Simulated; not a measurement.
# Si_In in In2O3 (R-3c), charge −1

How does the lattice of In2O3 (R-3c) respond to Si_In at charge −1, and which states lie at the filling edge? The model is a cell of 80 host atoms with 1 In taken out and 1 Si put in.

Main program and level: unnamed code; plane-wave PAW DFT, r2SCAN; relaxation and single points of a defect supercell at fixed charge in a uniform background.

**1. Set-up**

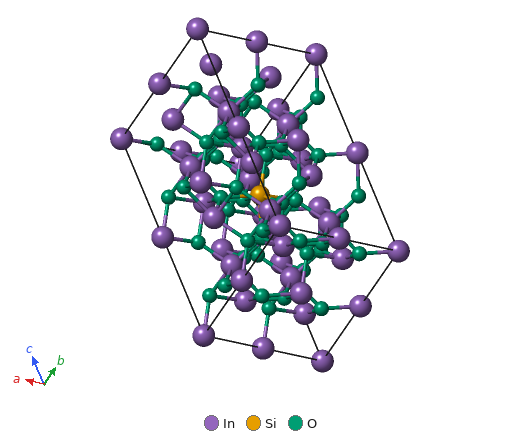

The cell as given, from a free direction (indium purple, silicon orange, oxygen teal). Bonds to atoms that aren't drawn are left out. Some periodic images of atoms are drawn too.

The cell holds 80 atoms: 31 In, 1 Si and 48 O. Cell: a = 11.607 Å, b = 11.607 Å, c = 11.607 Å, α = 56.7°, β = 56.7°, γ = 56.7°. It derives from In2O3 (space group R-3c). Nearest the centre at fractional (0.429, 0.429, 0.429): Si2 at 0.00 Å, O50 at 2.13 Å, O28 at 2.13 Å, O19 at 2.13 Å, O27 at 2.26 Å, O16 at 2.26 Å, O45 at 2.26 Å, In1 at 3.12 Å. The cell carries charge −1.

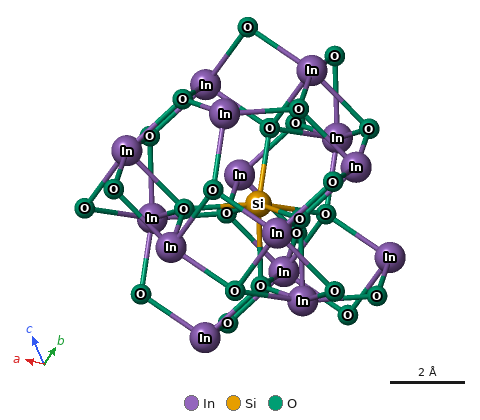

The atoms within 5 Å of the centre.

Screening for the image-charge correction: ε∞ = (5.22, 5.22, 4.98), ε0 = (12.14, 12.14, 15.15), computed on the host (DFPT, PBEsol, on the r2SCAN cell), and a cell off the functional's own equilibrium shifts the ionic part.

The cell's shortest repeat is 11.0 Å.

**2. Geometry, r2SCAN**

Random displacements of about 0.05 Å break the site symmetry at the start, so that the relaxation can reach a distorted minimum if there is one. Forces are taken at one point at (¼, ¼, ¼). The cell holds 1 electron more than the neutral one, with a uniform background that keeps it neutral on the whole.

File qm1.relax/input.yaml:

```yaml
crystal:
  lattice:
    - [5.50869548, 3.18044685, 9.70899349]
    - [-5.50869548, 3.18044685, 9.70899349]
    - [0.0, -6.36089361, 9.70899352]
  atoms:
    - { symbol: In, position: [0.32146711, 0.32146711, 0.32146711] }
    - { symbol: Si, position: [0.42853289, 0.42853289, 0.42853289] }
    - { symbol: In, position: [0.17853289, 0.17853289, 0.17853289] }
    - { symbol: In, position: [0.07146711, 0.07146711, 0.07146711] }
    - { symbol: O, position: [0.02329444, 0.375, 0.22670556] }
    - { symbol: O, position: [0.375, 0.22670556, 0.02329444] }
    - { symbol: O, position: [0.22670556, 0.02329444, 0.375] }
    - { symbol: O, position: [0.47670556, 0.125, 0.27329444] }
    - { symbol: O, position: [0.27329444, 0.47670556, 0.125] }
    - { symbol: O, position: [0.125, 0.27329444, 0.47670556] }
    - { symbol: In, position: [0.32146711, 0.32146711, 0.82146711] }
    - { symbol: In, position: [0.42853289, 0.42853289, 0.92853289] }
    - { symbol: In, position: [0.17853289, 0.17853289, 0.67853289] }
    - { symbol: In, position: [0.07146711, 0.07146711, 0.57146711] }
    - { symbol: O, position: [0.02329444, 0.375, 0.72670556] }
    - { symbol: O, position: [0.375, 0.22670556, 0.52329444] }
    - { symbol: O, position: [0.22670556, 0.02329444, 0.875] }
    - { symbol: O, position: [0.47670556, 0.125, 0.77329444] }
    - { symbol: O, position: [0.27329444, 0.47670556, 0.625] }
    - { symbol: O, position: [0.125, 0.27329444, 0.97670556] }
    - { symbol: In, position: [0.32146711, 0.82146711, 0.32146711] }
    - { symbol: In, position: [0.42853289, 0.92853289, 0.42853289] }
    - { symbol: In, position: [0.17853289, 0.67853289, 0.17853289] }
    - { symbol: In, position: [0.07146711, 0.57146711, 0.07146711] }
    - { symbol: O, position: [0.02329444, 0.875, 0.22670556] }
    - { symbol: O, position: [0.375, 0.72670556, 0.02329444] }
    - { symbol: O, position: [0.22670556, 0.52329444, 0.375] }
    - { symbol: O, position: [0.47670556, 0.625, 0.27329444] }
    - { symbol: O, position: [0.27329444, 0.97670556, 0.125] }
    - { symbol: O, position: [0.125, 0.77329444, 0.47670556] }
    - { symbol: In, position: [0.32146711, 0.82146711, 0.82146711] }
    - { symbol: In, position: [0.42853289, 0.92853289, 0.92853289] }
    - { symbol: In, position: [0.17853289, 0.67853289, 0.67853289] }
    - { symbol: In, position: [0.07146711, 0.57146711, 0.57146711] }
    - { symbol: O, position: [0.02329444, 0.875, 0.72670556] }
    - { symbol: O, position: [0.375, 0.72670556, 0.52329444] }
    - { symbol: O, position: [0.22670556, 0.52329444, 0.875] }
    - { symbol: O, position: [0.47670556, 0.625, 0.77329444] }
    - { symbol: O, position: [0.27329444, 0.97670556, 0.625] }
    - { symbol: O, position: [0.125, 0.77329444, 0.97670556] }
    - { symbol: In, position: [0.82146711, 0.32146711, 0.32146711] }
    - { symbol: In, position: [0.92853289, 0.42853289, 0.42853289] }
    - { symbol: In, position: [0.67853289, 0.17853289, 0.17853289] }
    - { symbol: In, position: [0.57146711, 0.07146711, 0.07146711] }
    - { symbol: O, position: [0.52329444, 0.375, 0.22670556] }
    - { symbol: O, position: [0.875, 0.22670556, 0.02329444] }
    - { symbol: O, position: [0.72670556, 0.02329444, 0.375] }
    - { symbol: O, position: [0.97670556, 0.125, 0.27329444] }
    - { symbol: O, position: [0.77329444, 0.47670556, 0.125] }
    - { symbol: O, position: [0.625, 0.27329444, 0.47670556] }
    - { symbol: In, position: [0.82146711, 0.32146711, 0.82146711] }
    - { symbol: In, position: [0.92853289, 0.42853289, 0.92853289] }
    - { symbol: In, position: [0.67853289, 0.17853289, 0.67853289] }
    - { symbol: In, position: [0.57146711, 0.07146711, 0.57146711] }
    - { symbol: O, position: [0.52329444, 0.375, 0.72670556] }
    - { symbol: O, position: [0.875, 0.22670556, 0.52329444] }
    - { symbol: O, position: [0.72670556, 0.02329444, 0.875] }
    - { symbol: O, position: [0.97670556, 0.125, 0.77329444] }
    - { symbol: O, position: [0.77329444, 0.47670556, 0.625] }
    - { symbol: O, position: [0.625, 0.27329444, 0.97670556] }
    - { symbol: In, position: [0.82146711, 0.82146711, 0.32146711] }
    - { symbol: In, position: [0.92853289, 0.92853289, 0.42853289] }
    - { symbol: In, position: [0.67853289, 0.67853289, 0.17853289] }
    - { symbol: In, position: [0.57146711, 0.57146711, 0.07146711] }
    - { symbol: O, position: [0.52329444, 0.875, 0.22670556] }
    - { symbol: O, position: [0.875, 0.72670556, 0.02329444] }
    - { symbol: O, position: [0.72670556, 0.52329444, 0.375] }
    - { symbol: O, position: [0.97670556, 0.625, 0.27329444] }
    - { symbol: O, position: [0.77329444, 0.97670556, 0.125] }
    - { symbol: O, position: [0.625, 0.77329444, 0.47670556] }
    - { symbol: In, position: [0.82146711, 0.82146711, 0.82146711] }
    - { symbol: In, position: [0.92853289, 0.92853289, 0.92853289] }
    - { symbol: In, position: [0.67853289, 0.67853289, 0.67853289] }
    - { symbol: In, position: [0.57146711, 0.57146711, 0.57146711] }
    - { symbol: O, position: [0.52329444, 0.875, 0.72670556] }
    - { symbol: O, position: [0.875, 0.72670556, 0.52329444] }
    - { symbol: O, position: [0.72670556, 0.52329444, 0.875] }
    - { symbol: O, position: [0.97670556, 0.625, 0.77329444] }
    - { symbol: O, position: [0.77329444, 0.97670556, 0.625] }
    - { symbol: O, position: [0.625, 0.77329444, 0.97670556] }
  host:
    repeats: [2, 2, 2]
    atoms:
      - { symbol: In, position: [0.64293421, 0.64293421, 0.64293421] }
      - { symbol: In, position: [0.85706579, 0.85706579, 0.85706579] }
      # ... 8 more atoms of the perfect host
total_charge: -1
basis:
  ecutwfc: 500
  xc_grid: 2
hamiltonian:
  xc: r2scan
  pseudopotentials: { kind: paw, paw: { folder: soft_1 } }
kpoints:
  mp_grid: { grid: [1, 1, 1], shift: [0.25, 0.25, 0.25] }
scf:
  occupations: { method: fixed }
  max_iter: 100
output:
  forces: true
  charged_corrections:
    epsilon: [5.22, 5.22, 4.98]
    static_epsilon: [12.14, 12.14, 15.15]
    defect_position: [0.428533, 0.428533, 0.428533]
relax:
  f_tol: 0.02
  max_steps: 80
  random_displacement: { amplitude: 0.05, seed: 4597 }
checkpoint:
  write: "../qm1.relax.run"
  compress: false
  write_wavefunctions: true
  write_every: 100000
```

Command:

```console
> dft run input.yaml --threads 4 --pin off --max-ram 15073MiB --backend cpu --events-out ev --progress --plain --runs-dir out
```

Numbers of over 12 decimals in the logs are rounded to 6 here.

Output:

```text
[... repeated set-up lines and file paths are left out, and long positions are rounded to six places ...]
Engine: dft, aarch64-unknown-linux-gnu
Pseudopotentials: kind: paw
Pseudopotential: In, paw, valence charge 13, recommended cutoff 500 eV (meta_gga), soft_1/In.paw
Pseudopotential: Si, paw, valence charge 4, recommended cutoff 500 eV (meta_gga), soft_1/Si.paw
Pseudopotential: O, paw, valence charge 6, recommended cutoff 500 eV (meta_gga), soft_1/O.paw
Functional definition: r2SCAN
  parameter k0 = 0.174
  parameter k1 = 0.065
  parameter a1 = 4.9479
  exchange = r2scan_x(k0 = k0, k1 = k1, a1 = a1)
  correlation = r2scan_c
Crystal: 80 atoms, lattice volume = 1020.616 Å³
Basis set: ecut = 500 eV, 25859 PW (Γ), exchange–correlation on 180×180×180 points (8 copies of the dense FFT grid, shifted against one another)
Bands: 428, of which v1, the nominal top of the filled ones, is band 348 counted from 1 (347 counted from 0)
Symmetry: 1 space group operations
k-points: 1
Non-local potential: In, projectors of the file, l = 0: 2, l = 1: 2, l = 2: 2, l = 3: 1
Non-local potential: Si, projectors of the file, l = 0: 2, l = 1: 2, l = 2: 1
Non-local potential: O, projectors of the file, l = 0: 2, l = 1: 2, l = 2: 1
PAW form: soft (Blöchl's): semilocal exchange-correlation on the pseudo side does not see the compensation charge
PAW frozen core: In, regenerated for the run's functional (the file was generated under x = pbe(κ = 0.804, μ = 0.219515), c = pbe(β = 0.066725))
PAW frozen core: Si, regenerated for the run's functional (the file was generated under x = pbe(κ = 0.804, μ = 0.219515), c = pbe(β = 0.066725))
PAW frozen core: O, regenerated for the run's functional (the file was generated under x = pbe(κ = 0.804, μ = 0.219515), c = pbe(β = 0.066725))
PAW one-centre angular grid: In, 590 points (default); XC on 160 Gauss nodes
PAW one-centre angular grid: Si, 302 points (default); XC on 160 Gauss nodes
PAW one-centre angular grid: O, 302 points (default); XC on 160 Gauss nodes
Initial density: superposition of atomic densities (chi_scale 0.1, normalization cell, long waves kept (reshape's long-wave potential 0.21 eV rms))
Initial wavefunctions: pseudopotential atomic-orbital guess
Functional: x = r2scan, c = r2scan; τ floored in thin density (d = 2e-4 eV/Å³)
SCF iter   1: F=—  HF=-201912.430660 eV  |F-HF|=—  |Δ(HF+E_count)|=         —  Δρ=7.18e-2  dr2=4.62e1  dr2_τ=3.75e0  ethr=3.10e-3  ⟨swp⟩=5.0  Hψ=1235  notcnv=0  defer=78
preconditioner: auto → Resta (q_TF=auto, 2.560 Å⁻¹)  ε∞=4.0  [insulator: Δε(μ)=1.810 eV  Ē_g=17.728 eV  n_scr=294 (ndim 8)  ℏωp=30.7 eV  f_vac=0.000  ε∞_Penn≈4.0]
SCF iter   2: F=—  HF=-201906.865276 eV  |F-HF|=—  |Δ(HF+E_count)|=    5.57e0  Δρ=3.74e-2  dr2=9.94e0  dr2_τ=5.07e-1  ethr=3.10e-3  ⟨swp⟩=3.0  Hψ=818  notcnv=0  defer=75
SCF iter   3: F=—  HF=-201906.458688 eV  |F-HF|=—  |Δ(HF+E_count)|=   4.07e-1  Δρ=1.05e-2  dr2=1.12e0  dr2_τ=1.25e-1  ethr=1.43e-3  ⟨swp⟩=4.0  Hψ=704  notcnv=0  defer=78
SCF iter   4: F=—  HF=-201906.361688 eV  |F-HF|=—  |Δ(HF+E_count)|=   9.70e-2  Δρ=4.64e-3  dr2=2.14e-1  dr2_τ=2.17e-2  ethr=1.61e-4  ⟨swp⟩=3.0  Hψ=705  notcnv=0  defer=78
SCF iter   5: F=—  HF=-201906.365681 eV  |F-HF|=—  |Δ(HF+E_count)|=   3.99e-3  Δρ=1.94e-3  dr2=4.05e-2  dr2_τ=3.71e-3  ethr=3.07e-5  ⟨swp⟩=3.0  Hψ=705  notcnv=0  defer=78
SCF iter   6: F=—  HF=-201906.362543 eV  |F-HF|=—  |Δ(HF+E_count)|=   3.14e-3  Δρ=5.68e-4  dr2=4.12e-3  dr2_τ=1.62e-4  ethr=5.82e-6  ⟨swp⟩=2.0  Hψ=611  notcnv=0  defer=78
SCF iter   7: F=—  HF=-201906.364853 eV  |F-HF|=—  |Δ(HF+E_count)|=   2.31e-3  Δρ=2.19e-4  dr2=6.95e-4  dr2_τ=3.69e-5  ethr=5.92e-7  ⟨swp⟩=2.0  Hψ=500  notcnv=0  defer=78
SCF iter   8: F=—  HF=-201906.364791 eV  |F-HF|=—  |Δ(HF+E_count)|=   6.19e-5  Δρ=7.46e-5  dr2=6.75e-5  dr2_τ=4.57e-6  ethr=9.99e-8  ⟨swp⟩=2.0  Hψ=696  notcnv=0  defer=78
SCF iter   9: F=—  HF=-201906.364798 eV  |F-HF|=—  |Δ(HF+E_count)|=   6.81e-6  Δρ=5.54e-5  dr2=2.56e-5  dr2_τ=2.93e-6  ethr=1.44e-9  ⟨swp⟩=4.0  Hψ=1273  notcnv=0
SCF iter  10: F=-201906.364794 eV  HF=-201906.364794 eV  |F-HF|=2.47e-8  |Δ(HF+E_count)|=   3.99e-6  Δρ=1.00e-5  dr2=9.48e-7  dr2_τ=7.38e-8  ethr=1.44e-9  ⟨swp⟩=4.0  Hψ=1266  notcnv=0
SCF 1 converged in 10 iterations: F = -201906.364794 eV  dr2 = 9.48e-7
  greatest PAW one-centre occupation: 0.990 electrons in one spin orbital (limit 2), on the In atom at site 40 (counted from 0), in its partial waves of l = 2
relax step   1: F+E_penalty+E_count = -201906.36479360 eV  Δ(F+E_penalty+E_count) = +0.000e0 eV  max|allowed force component| = 2.782e0 eV/Å  Δτ_max = 0.0000 Å  (10 SCF iters, dr2 threshold 1.00e-5 eV, accepted)
[... the SCF cycles and remarks between the steps are left out from here to the last step ...]
relax step   2: F+E_penalty+E_count = -201909.44370011 eV  Δ(F+E_penalty+E_count) = -3.079e0 eV  max|allowed force component| = 2.227e0 eV/Å  Δτ_max = 0.1976 Å  (7 SCF iters, dr2 threshold 1.00e-4 eV, accepted)
relax step   3: F+E_penalty+E_count = -201910.95684204 eV  Δ(F+E_penalty+E_count) = -1.513e0 eV  max|allowed force component| = 4.584e-1 eV/Å  Δτ_max = 0.1965 Å  (6 SCF iters, dr2 threshold 1.00e-4 eV, accepted)
relax step   4: F+E_penalty+E_count = -201911.19713934 eV  Δ(F+E_penalty+E_count) = -2.403e-1 eV  max|allowed force component| = 1.230e0 eV/Å  Δτ_max = 0.1423 Å  (7 SCF iters, dr2 threshold 1.31e-5 eV, accepted)
relax step   5: F+E_penalty+E_count = -201911.28890875 eV  Δ(F+E_penalty+E_count) = -9.177e-2 eV  max|allowed force component| = 2.172e-1 eV/Å  Δτ_max = 0.0715 Å  (5 SCF iters, dr2 threshold 9.45e-5 eV, accepted)
relax step   6: F+E_penalty+E_count = -201911.29266369 eV  Δ(F+E_penalty+E_count) = -3.755e-3 eV  max|allowed force component| = 5.982e-2 eV/Å  Δτ_max = 0.0201 Å  (6 SCF iters, dr2 threshold 2.95e-6 eV, accepted)
SCF iter   1: F=—  HF=-201911.291216 eV  |F-HF|=—  |Δ(HF+E_count)|=         —  Δρ=5.54e-4  dr2=1.99e-3  dr2_τ=1.43e-2  ethr=2.78e-6  ⟨swp⟩=5.0  Hψ=958  notcnv=0  defer=78
SCF iter   2: F=—  HF=-201911.292910 eV  |F-HF|=—  |Δ(HF+E_count)|=   1.69e-3  Δρ=2.46e-4  dr2=3.45e-4  dr2_τ=3.66e-5  ethr=2.86e-7  ⟨swp⟩=2.0  Hψ=814  notcnv=0  defer=78
SCF iter   3: F=—  HF=-201911.292929 eV  |F-HF|=—  |Δ(HF+E_count)|=   1.85e-5  Δρ=9.05e-5  dr2=8.08e-5  dr2_τ=8.79e-6  ethr=4.95e-8  ⟨swp⟩=2.0  Hψ=703  notcnv=0  defer=73
SCF iter   4: F=—  HF=-201911.294473 eV  |F-HF|=—  |Δ(HF+E_count)|=   1.54e-3  Δρ=3.83e-5  dr2=1.38e-5  dr2_τ=1.38e-6  ethr=1.16e-8  ⟨swp⟩=2.0  Hψ=703  notcnv=0  defer=73
SCF iter   5: F=—  HF=-201911.294474 eV  |F-HF|=—  |Δ(HF+E_count)|=   1.50e-6  Δρ=8.87e-6  dr2=8.66e-7  dr2_τ=7.03e-8  ethr=1.99e-9  ⟨swp⟩=2.0  Hψ=703  notcnv=0  defer=73
SCF iter   6: F=—  HF=-201911.294475 eV  |F-HF|=—  |Δ(HF+E_count)|=   2.44e-7  Δρ=6.16e-6  dr2=3.10e-7  dr2_τ=3.68e-8  ethr=1.24e-10  ⟨swp⟩=2.0  Hψ=703  notcnv=0  defer=73
SCF iter   7: F=-201911.294475 eV  HF=-201911.294475 eV  |F-HF|=9.31e-9  |Δ(HF+E_count)|=   1.84e-8  Δρ=1.77e-6  dr2=2.73e-8  dr2_τ=2.64e-9  ethr=1.44e-11  ⟨swp⟩=2.0  Hψ=1280  notcnv=0
SCF 7 converged in 7 iterations: F = -201911.294475 eV  dr2 = 2.73e-8
relax step   7: F+E_penalty+E_count = -201911.29447458 eV  Δ(F+E_penalty+E_count) = -1.811e-3 eV  max|allowed force component| = 1.413e-2 eV/Å  Δτ_max = 0.0077 Å  (7 SCF iters, accepted)
NSCF: frozen V_eff on 1 k-points
the band table was solved once a step of the walk had ended and its energy, with any forces and stress, was formed, with the checks that follow a solve (1662 applications of the Hamiltonian). They found nothing against the state; [...]
iter 1 solved again at ethr=3.96e-12 eV; its pass at ethr=3.10e-3 eV (dr2=2.76e-8 eV) is discarded
SCF iter   1: F=—  HF=-201911.294475 eV  |F-HF|=—  |Δ(HF+E_count)|=         —  Δρ=1.77e-6  dr2=2.74e-8  dr2_τ=2.64e-9  ethr=3.96e-12  ⟨swp⟩=2.0  Hψ=1538  notcnv=0
SCF iter   2: F=-201911.294475 eV  HF=-201911.294475 eV  |F-HF|=5.82e-10  |Δ(HF+E_count)|=  5.82e-11  Δρ=7.74e-7  dr2=5.86e-9  dr2_τ=6.01e-10  ethr=3.93e-12  ⟨swp⟩=3.0  Hψ=921  notcnv=0
SCF 8 converged in 2 iterations: F = -201911.294475 eV  dr2 = 5.86e-9
NSCF: frozen V_eff on 1 k-points
the band table was solved once a step of the walk had ended and its energy, with any forces and stress, was formed, with the checks that follow a solve (1189 applications of the Hamiltonian). They found nothing against the state; [...]
SCF converged after 2 iterations
Free energy (F): -201911.294475 eV
Harris-Foulkes:  -201911.294475 eV  (|F-HF|=5.82e-10)
Internal energy: -201911.294475 eV  (E = F + TS)
E sigma→0 (E₀):  -201911.294475 eV
Fermi energy:    10.471779 eV
--- Per-component energies (eV) ---
  E_band       = -283.966708
  E_kinetic    = 15036.054361
  E_local      = -44470.517643  (includes V_loc(G=0)·N_el)
  E_nonlocal   = 12743.785608
  E_hartree    = 17498.944167
  E_xc         = -7502.335119
  E_vxc        = -7831.448817  (∫ρ·V_xc dr)
  E_paw        = -139880.189841  (= ΣΔE_a)
  E_vpaw       = -11264.132203  (= ΣTr[D̂ρ^β])
  E_aug_tail   = 0.009935  (compensation charges beyond the density's cutoff)
  E_vtau       = 504.393577  (kinetic-family band-sum trace: ∫τ·v_τ [+ j·A + Jᵃ·Aᵃ] dr)
  E_ewald      = -55365.368373
  E_core_change = 28.322430  (= ΣΔE_core)
  E_smearing   = -0.000000  (= −TS)
  E_closure    = -0.000000  (closes the sum)
  E_deformation_potential = -17.520644  (in the stress; not in F)
  Σ components = -201911.294475   (vs F -201911.294475, Δ=0.00e0)
--- Forces (eV/Å), atoms counted from 1 ---
  atom   1  In    -0.00010215     0.00006228     0.00191337
  atom   2  Si     0.00032131    -0.00021672    -0.01412686
  [... 13 atoms left out ...]
  atom  16  O     -0.00017526    -0.00457133    -0.00177747
  [... 2 atoms left out ...]
  atom  19  O      0.00319314    -0.00654797     0.00961644
  [... 7 atoms left out ...]
  atom  27  O     -0.00470861     0.00210038    -0.00119343
  atom  28  O     -0.00787040     0.00011330     0.00981791
  [... 5 atoms left out ...]
  atom  34  In     0.00775322     0.00343514     0.00166019
  [... 10 atoms left out ...]
  atom  45  O      0.00501911     0.00258596    -0.00212856
  [... 4 atoms left out ...]
  atom  50  O      0.00274671     0.00696384     0.00979019
  [... 13 atoms left out ...]
  atom  64  In    -0.00059357    -0.00777961     0.00129676
  [... 16 atoms left out ...]
  max |Σ_I F_I| component: 7.41e-4 eV/Å
--- Charged-cell corrections in eV (Makov–Payne, q = -1.000 e, ε = [12.140, 12.140, 15.150]) ---
  F (periodic)     = -201911.294475  (uncorrected; the corrections below are reported, never added to it)
  E_corr1          = +0.158000  (monopole, q²α_M/2ε̄L, of the cell on which ε is isotropic)
  F Makov-Payne    = -201911.136475  (F + E_corr1; no measured alignment; for a localised charge, not one spread in a band: unchecked)
  no potential alignment in this run, which stands beside a crystal: run the host's input off dft write-host-input, and read the two finished runs by dft place-levels (neither reads a slab, a wire or a sheet, whose cell leaves a vacuum)
--- Band table (eV) ---
  k-point 0: bands = ["-10.6291", "-10.0186", "-9.7835", "-9.7483", [... 420 left out ...] "19.5257", "19.6764", "19.6951", "19.7613"]
--- Relaxed structure (7 steps of the walk, 7 accepted, 0 SCFs on fresh bases) ---
  F+E_penalty+E_count = -201911.29447458 eV   max|allowed force component| = 1.413e-2 eV/Å
  atoms:
    - { symbol: In, position: [0.320438, 0.320039, 0.319580] }
    - { symbol: Si, position: [0.423549, 0.423122, 0.422661] }
    [... 13 atoms left out ...]
    - { symbol: O, position: [0.374386, 0.247047, 0.515200] }
    [... 2 atoms left out ...]
    - { symbol: O, position: [0.304775, 0.462894, 0.588292] }
    [... 7 atoms left out ...]
    - { symbol: O, position: [0.247463, 0.515656, 0.373510] }
    - { symbol: O, position: [0.463320, 0.588758, 0.303900] }
    [... 5 atoms left out ...]
    - { symbol: In, position: [0.079822, 0.569616, 0.566758] }
    [... 10 atoms left out ...]
    - { symbol: O, position: [0.516058, 0.373986, 0.246613] }
    [... 4 atoms left out ...]
    - { symbol: O, position: [0.589185, 0.304332, 0.462450] }
    [... 13 atoms left out ...]
    - { symbol: In, position: [0.570022, 0.567230, 0.078959] }
    [... 16 atoms left out ...]
```

Wall time 5.9 min (4 threads of Arm Neoverse V1, shared host); peak memory 3.7 GiB.

(Part 1 of 2 ends here.)

[Logs are printed without paths, hosts, clocks, repeated set-up lines and the standing remarks that a program may print on its own settings, such as how far it seeks lower states.]

[Hosts, paths, dates, database ids (printed as entryN), source tags and the programs' standing remarks are cut or masked in the printed files.]

[A defect's name tells the site on which it was built; relaxed atoms can leave that site.]

[For some hosts the program warned that the k-mesh of the response run may be too coarse for force constants and the static dielectric constant; such warnings are not shown here.]
